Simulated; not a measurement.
# C₂H₁₀AlClOSi: one molecule under many settings, part 2 of 2

Gaussian basis; the settings change from run to run. The steps go on from the part before.

## (6) B2PLYP/STO-3G

Set apart from the defaults: atoms shaken by 0.03 Å, high accuracy, the search for lower states set to off.

in.yaml

```yaml
crystal:
  periodic: [false, false, false]
  atoms:
    - {symbol: C, position_ang: [-1.961766, -1.316129, -0.388924]}
    - {symbol: Al, position_ang: [-0.221496, -0.840635, 0.603907]}
    - {symbol: C, position_ang: [1.480962, -1.218514, -0.198082]}
    - {symbol: Cl, position_ang: [-0.339184, -0.916078, 2.752336]}
    - {symbol: O, position_ang: [-0.305860, 1.117326, 0.679296]}
    - {symbol: Si, position_ang: [0.539687, 2.315845, -0.374095]}
    - {symbol: H, position_ang: [-2.074425, -2.323228, -0.325099]}
    - {symbol: H, position_ang: [-2.844058, -0.880899, 0.172640]}
    - {symbol: H, position_ang: [-1.847793, -0.990634, -1.375119]}
    - {symbol: H, position_ang: [1.572722, -0.879470, -1.250143]}
    - {symbol: H, position_ang: [2.321227, -0.813022, 0.375949]}
    - {symbol: H, position_ang: [1.711284, -2.247522, -0.192052]}
    - {symbol: H, position_ang: [-0.324964, 1.332693, 1.563835]}
    - {symbol: H, position_ang: [2.005143, 2.293906, 0.046450]}
    - {symbol: H, position_ang: [0.360145, 1.783626, -1.691767]}
    - {symbol: H, position_ang: [-0.095093, 3.621136, -0.128200]}
basis:
  gaussian: {orbitals: STO-3G}
hamiltonian: {xc: {name: B2PLYP}}
accuracy: high
scf: {lower_state_search: off}
output: {forces: true}
```

Started as:

```sh
$ dft run in.yaml --threads 4 --pin off --events-out ev --progress --plain --max-ram 11315MiB
```

What it wrote, shortened:

```text
Functional definition: B2PLYP
  name "B2PLYP"
  cite "Grimme, J. Chem. Phys. 124, 034108 (2006) doi:10.1063/1.2148954"
  cite "Becke, Phys. Rev. A 38, 3098 (1988) doi:10.1103/PhysRevA.38.3098"
  cite "Lee, Yang & Parr, Phys. Rev. B 37, 785 (1988) doi:10.1103/PhysRevB.37.785"
[...]
1156 factors; integrals over basis functions are off by at most 6.7e-9 eV
[...]
mean field -30903.10825494 eV, -1135.6682814900 hartree, gradient 5.4e-8 eV, S^2 0.000000; 0 other end points of the search recorded, 0 dependent functions left out
18 core orbitals not correlated: weight in the atoms' cores, before any rotation towards them, 0.999 or more for the frozen orbitals, at most 0.000 for the correlated occupied ones
reference -30903.10828352 eV, -1135.6682825401 hartree; 19, 19 occupied and 15, 15 virtual orbitals, 1156 factors
second order -7.33512859 eV of doubles, -0.00000000 eV of singles
[...]
Atom 7 at    -2.844058    -0.880899     0.172640 Å, force     1.028213    -0.132410    -1.270924 eV/Å
Atom 8 at    -1.847793    -0.990634    -1.375119 Å, force    -0.478652     0.697282    -2.223425 eV/Å
Atom 9 at     1.572722    -0.879470    -1.250143 Å, force    -0.019533    -0.043276     0.531583 eV/Å
Atom 10 at     2.321227    -0.813022     0.375949 Å, force     0.008068     0.592364    -0.117292 eV/Å
Atom 11 at     1.711284    -2.247522    -0.192052 Å, force    -0.021847    -2.079824    -0.251335 eV/Å
Atom 12 at    -0.324964     1.332693     1.563835 Å, force    -0.033264     1.964936     6.577042 eV/Å
Atom 13 at     2.005143     2.293906     0.046450 Å, force    -1.817448     0.167111    -0.548271 eV/Å
Atom 14 at     0.360145     1.783626    -1.691767 Å, force    -0.090993     0.084042    -0.164463 eV/Å
Atom 15 at    -0.095093     3.621136    -0.128200 Å, force     0.340683    -0.716679    -0.197802 eV/Å
Dipole moment:     0.323635     1.192859    -0.664657 e Å
Checks for a lower state left out: starts, cluster_reference, orbital_swaps, neighbouring_geometries, increment
```

It took 7 s on 4 threads of Arm Neoverse V2, shared host.

Largest force 8.323 eV/Å, dipole 6.74 D.

## (7) PBEsol/cc-pVDZ

Set apart from the defaults: high accuracy.

in.yaml

```yaml
crystal:
  periodic: [false, false, false]
  atoms:
    - {symbol: C, position_ang: [-1.918600, -1.304820, -0.356953]}
    - {symbol: Al, position_ang: [-0.261215, -0.835582, 0.558619]}
    - {symbol: C, position_ang: [1.499591, -1.219651, -0.206339]}
    - {symbol: Cl, position_ang: [-0.353184, -0.918640, 2.728619]}
    - {symbol: O, position_ang: [-0.266358, 1.159386, 0.633732]}
    - {symbol: Si, position_ang: [0.552447, 2.270944, -0.343488]}
    - {symbol: H, position_ang: [-2.065490, -2.389513, -0.376994]}
    - {symbol: H, position_ang: [-2.794976, -0.871403, 0.133308]}
    - {symbol: H, position_ang: [-1.917713, -0.966406, -1.398748]}
    - {symbol: H, position_ang: [1.589712, -0.886035, -1.246313]}
    - {symbol: H, position_ang: [2.315577, -0.765516, 0.364174]}
    - {symbol: H, position_ang: [1.684048, -2.299073, -0.213299]}
    - {symbol: H, position_ang: [-0.342957, 1.332364, 1.583804]}
    - {symbol: H, position_ang: [1.982380, 2.307987, 0.033117]}
    - {symbol: H, position_ang: [0.352322, 1.770162, -1.716500]}
    - {symbol: H, position_ang: [-0.078783, 3.593197, -0.132542]}
basis:
  gaussian: {orbitals: cc-pVDZ}
hamiltonian: {xc: {name: PBEsol}}
accuracy: high
```

Same command.

What it wrote:

```text
Functional definition: PBEsol
  name "PBEsol"
  cite "Perdew et al., Phys. Rev. Lett. 100, 136406 (2008) doi:10.1103/PhysRevLett.100.136406"
  cite "Perdew, Burke & Ernzerhof, Phys. Rev. Lett. 77, 3865 (1996) doi:10.1103/PhysRevLett.77.3865"
  parent pbesol
  exchange = pbesol_x
  correlation = pbesol_c
3549 factors; integrals over basis functions are off by at most 8.4e-9 eV
mean field evaluation 1: about -31184.8575 eV, gradient 8.8e1 eV
mean field evaluation 2: about -31122.5623 eV, gradient 1.5e2 eV
mean field evaluation 4: about -31202.4585 eV, gradient 1.0e1 eV
mean field evaluation 8: about -31202.7678 eV, gradient 6.0e-1 eV
mean field evaluation 16: about -31202.7593 eV, gradient 9.2e-5 eV
mean field -31202.75934208 eV, -1146.6802558314 hartree, gradient 5.7e-8 eV, S^2 0.000000; 0 other end points of the search recorded, 0 dependent functions left out
reference -31202.75934694 eV, -1146.6802560102 hartree; 37, 37 occupied and 109, 109 virtual orbitals, 3549 factors
Total energy: -31202.75934694 eV, -1146.6802560102 hartree
```

It took 7 s on 4 threads of Arm Neoverse V2, shared host.

## (8) HSE06/def2-TZVPD

Options: coordinates scaled by 1.12.

in.yaml

```yaml
crystal:
  periodic: [false, false, false]
  atoms:
    - {symbol: C, position_ang: [-2.148833, -1.461398, -0.399787]}
    - {symbol: Al, position_ang: [-0.292561, -0.935852, 0.625654]}
    - {symbol: C, position_ang: [1.679541, -1.366009, -0.231100]}
    - {symbol: Cl, position_ang: [-0.395566, -1.028877, 3.056054]}
    - {symbol: O, position_ang: [-0.298321, 1.298512, 0.709780]}
    - {symbol: Si, position_ang: [0.618740, 2.543457, -0.384707]}
    - {symbol: H, position_ang: [-2.313349, -2.676255, -0.422233]}
    - {symbol: H, position_ang: [-3.130373, -0.975972, 0.149305]}
    - {symbol: H, position_ang: [-2.147839, -1.082375, -1.566598]}
    - {symbol: H, position_ang: [1.780478, -0.992359, -1.395870]}
    - {symbol: H, position_ang: [2.593447, -0.857378, 0.407875]}
    - {symbol: H, position_ang: [1.886134, -2.574961, -0.238895]}
    - {symbol: H, position_ang: [-0.384112, 1.492248, 1.773861]}
    - {symbol: H, position_ang: [2.220265, 2.584946, 0.037091]}
    - {symbol: H, position_ang: [0.394601, 1.982582, -1.922480]}
    - {symbol: H, position_ang: [-0.088238, 4.024381, -0.148447]}
basis:
  gaussian: {orbitals: def2-TZVPD}
hamiltonian: {xc: {name: HSE06}}
output: {forces: true}
```

The command is unchanged.

What it wrote, shortened:

```text
Functional definition: HSE06
  name "HSE06"
  cite "Heyd, Scuseria & Ernzerhof, J. Chem. Phys. 118, 8207 (2003) doi:10.1063/1.1564060"
  cite "Krukau, Vydrov, Izmaylov & Scuseria, J. Chem. Phys. 125, 224106 (2006) doi:10.1063/1.2404663"
  cite "Heyd & Scuseria, J. Chem. Phys. 120, 7274 (2004) doi:10.1063/1.1668634"
  cite "Ernzerhof & Perdew, J. Chem. Phys. 109, 3313 (1998) doi:10.1063/1.476928"
  cite "Perdew, Burke & Ernzerhof, Phys. Rev. Lett. 77, 3865 (1996) doi:10.1103/PhysRevLett.77.3865"
  parent pbe
[...]
  # The whole range is PBE's own exchange, as in plane waves. The composition of these papers is wPBEh.
[...]
1940 factors; their error is unknown
263 factors; integrals over basis functions are off by at most 2.8e-6 eV
[...]
Atom 6 at    -2.313349    -2.676255    -0.422233 Å, force     0.449623     3.069396     0.078565 eV/Å
Atom 7 at    -3.130373    -0.975972     0.149305 Å, force     2.509424    -1.225115    -1.389433 eV/Å
Atom 8 at    -2.147839    -1.082375    -1.566598 Å, force     0.024401    -0.937277     2.951268 eV/Å
Atom 9 at     1.780478    -0.992359    -1.395870 Å, force    -0.283257    -0.913586     2.929497 eV/Å
Atom 10 at     2.593447    -0.857378     0.407875 Å, force    -2.331356    -1.275144    -1.613187 eV/Å
Atom 11 at     1.886134    -2.574961    -0.238895 Å, force    -0.539474     3.046253     0.030138 eV/Å
Atom 12 at    -0.384112     1.492248     1.773861 Å, force     0.500355    -0.594575    -3.937838 eV/Å
Atom 13 at     2.220265     2.584946     0.037091 Å, force    -2.247881    -0.116741    -0.544169 eV/Å
Atom 14 at     0.394601     1.982582    -1.922480 Å, force     0.259665     0.704532     2.220372 eV/Å
Atom 15 at    -0.088238     4.024381    -0.148447 Å, force     0.933760    -2.098698    -0.288962 eV/Å
Dipole moment:     0.229392     0.992782    -0.639419 e Å
```

It took 12 s on 4 threads of Arm Neoverse V2, shared host; peak memory 1.7 GiB.

Largest force 4.014 eV/Å, dipole 5.78 D.

## (9) wPBEh/cc-pVTZ

Options: coordinates scaled by 0.96, a point charge of -1.00 e beside it.

in.yaml

```yaml
crystal:
  periodic: [false, false, false]
  atoms:
    - {symbol: C, position_ang: [-1.841856, -1.252627, -0.342674]}
    - {symbol: Al, position_ang: [-0.250766, -0.802159, 0.536275]}
    - {symbol: C, position_ang: [1.439607, -1.170865, -0.198085]}
    - {symbol: Cl, position_ang: [-0.339056, -0.881894, 2.619475]}
    - {symbol: O, position_ang: [-0.255704, 1.113010, 0.608383]}
    - {symbol: Si, position_ang: [0.530349, 2.180106, -0.329748]}
    - {symbol: H, position_ang: [-1.982871, -2.293933, -0.361914]}
    - {symbol: H, position_ang: [-2.683177, -0.836547, 0.127976]}
    - {symbol: H, position_ang: [-1.841005, -0.927750, -1.342798]}
    - {symbol: H, position_ang: [1.526124, -0.850594, -1.196460]}
    - {symbol: H, position_ang: [2.222954, -0.734895, 0.349607]}
    - {symbol: H, position_ang: [1.616687, -2.207110, -0.204767]}
    - {symbol: H, position_ang: [-0.329239, 1.279070, 1.520452]}
    - {symbol: H, position_ang: [1.903085, 2.215668, 0.031792]}
    - {symbol: H, position_ang: [0.338230, 1.699356, -1.647840]}
    - {symbol: H, position_ang: [-0.075632, 3.449469, -0.127240]}
basis:
  gaussian: {orbitals: cc-pVTZ, point_charges: [{charge: -1.00, position_ang: [5.862, -0.199, -0.471]}]}
hamiltonian: {xc: {name: wPBEh}}
output: {forces: true}
```

The command is unchanged.

What it wrote, shortened:

```text
Functional definition: wPBEh
  name "wPBEh"
  cite "Heyd, Scuseria & Ernzerhof, J. Chem. Phys. 118, 8207 (2003) doi:10.1063/1.1564060"
  cite "Krukau, Vydrov, Izmaylov & Scuseria, J. Chem. Phys. 125, 224106 (2006) doi:10.1063/1.2404663"
  cite "Heyd & Scuseria, J. Chem. Phys. 120, 7274 (2004) doi:10.1063/1.1668634"
  cite "Ernzerhof & Perdew, J. Chem. Phys. 109, 3313 (1998) doi:10.1063/1.476928"
  cite "Perdew, Burke & Ernzerhof, Phys. Rev. Lett. 77, 3865 (1996) doi:10.1103/PhysRevLett.77.3865"
  parent pbe
[...]
1981 factors; their error is unknown
147 factors; integrals over basis functions are off by at most 4.7e-7 eV
[...]
mean field -31273.75668028 eV, -1149.2893598867 hartree, gradient 5.0e-5 eV, S^2 0.000000; 0 other end points of the search recorded, 0 dependent functions left out
[...]
Atom 6 at    -1.982871    -2.293933    -0.361914 Å, force    -0.222871    -1.605949    -0.036547 eV/Å
Atom 7 at    -2.683177    -0.836547     0.127976 Å, force    -1.355733     0.632039     0.710004 eV/Å
Atom 8 at    -1.841005    -0.927750    -1.342798 Å, force     0.012452     0.492305    -1.526965 eV/Å
Atom 9 at     1.526124    -0.850594    -1.196460 Å, force     0.234104     0.459905    -1.494493 eV/Å
Atom 10 at     2.222954    -0.734895     0.349607 Å, force     1.292699     0.608160     0.716770 eV/Å
Atom 11 at     1.616687    -2.207110    -0.204767 Å, force     0.349648    -1.568952    -0.035571 eV/Å
Atom 12 at    -0.329239     1.279070     1.520452 Å, force    -0.195761     0.341469     2.057467 eV/Å
Atom 13 at     1.903085     2.215668     0.031792 Å, force     1.230692     0.100975     0.299054 eV/Å
Atom 14 at     0.338230     1.699356    -1.647840 Å, force    -0.225137    -0.367795    -1.285460 eV/Å
Atom 15 at    -0.075632     3.449469    -0.127240 Å, force    -0.632660     1.241805     0.159414 eV/Å
Dipole moment:     0.478263     0.807575    -0.399731 e Å
```

It took 11 s on 4 threads of Arm Neoverse V2, shared host; peak memory 1.6 GiB.

Largest force 2.095 eV/Å, dipole 4.90 D.

## (10) The runs in one table

```csv
level,charge,multiplicity,geometry,functions,energy (eV),time
HSE06/def2-TZVPP,0,1,shaken,359,-31271.291,41 s
r2SCAN0/pcseg-2,0,1,shaken,332,-31275.695,9 s
CAM-B3LYP/def2-TZVPD,0,1,shaken,336,-31282.831,9.5 s
PBE/cc-pVTZ-DK,0,1,shaken,332,-31329.850,5.5 s
B2PLYP/STO-3G,0,1,shaken,52,-30905.089,7 s
PBEsol/cc-pVDZ,0,1,relaxed,146,-31202.759,7 s
HSE06/def2-TZVPD,0,1,scaled,336,-31267.841,12 s
wPBEh/cc-pVTZ,0,1,"scaled, point charge",332,-31273.757,11 s
```

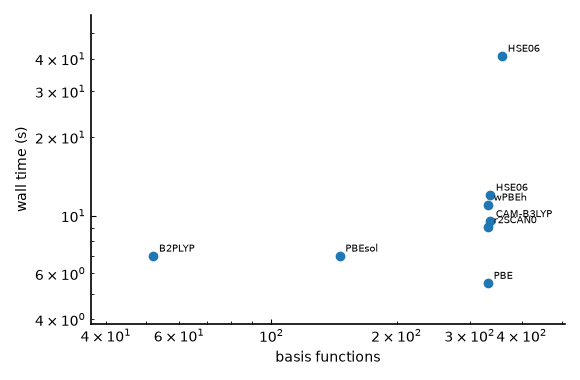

Wall time against the number of basis functions (shared host).

## (11) Summary of results

This closing draws on all 2 parts.

| quantity | value |
| --- | --- |
| runs | 8 |
| quickest | PBE/cc-pVTZ-DK, 5.5 s |
| slowest | HSE06/def2-TZVPP, 41 s |

The runs differ in state or geometry as well as level, so their energies can't be set against each other. HSE06/def2-TZVPP took 7 times as long as PBE/cc-pVTZ-DK. The jobs differ in tasks and options as well as level.
